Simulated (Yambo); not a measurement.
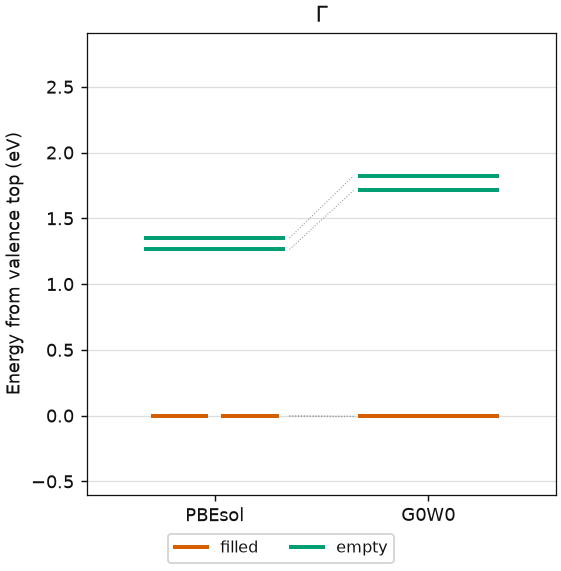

Levels at Γ in PBEsol and in G0W0, each set counted from its own valence top. Only the states that were corrected are drawn, so degenerate partners can be missing.

System: wurtzite InP, space group P6_3mc (No. 186), 4 atoms in the cell, cell squeezed; a = 3.994 Å, c = 6.555 Å (hexagonal axes). Starting point: PBEsol, PseudoDojo 0.4.1 SR PBEsol standard, no spin polarisation, no spin-orbit coupling, 3×3×2 k mesh, 952 eV cutoff, fixed occupations (Yambo 5.3.0). Many-body step: G0W0 with frequency dependence of W plasmon pole, bands in the response 98, bands in the self-energy 98, cutoff of the response matrix 6 Ry and cutoff of exchange and Vxc 70 Ry.

By how much does the gap open?

Answer. Over the k points that were corrected, the smallest gap goes from 1.26 eV in PBEsol (direct at Γ) to 1.71 eV in G0W0 (direct at Γ), a change of +0.45 eV (+36 %).

What are the quasiparticle weights at the band edges?

Answer. The quasiparticle weight (renormalisation factor) lies between 0.79 and 0.80 for the top filled and first empty levels.

```csv
k point,PBEsol direct gap (eV),G0W0 direct gap (eV)
Γ,1.26,1.71
```

The k mesh is coarse (spacing up to 0.61 Å⁻¹), so the values aren't converged. The potentials hold a filled d shell without the s and p states of that shell, which can shift GW gaps by tenths of an eV, either way. An odd mesh through Γ misses points on the zone boundary, where band edges often lie. Spin-orbit coupling is left out, which matters for In. The usual form of InP is zincblende. Bands, cutoffs and mesh are finite, so these values aren't at the basis limit.

Timing: the Yambo run behind this (4 atoms in its input) took 56 s on one thread of Arm Neoverse V2. The host was shared with other jobs, which can slow a run. The ground-state run before it isn't counted.
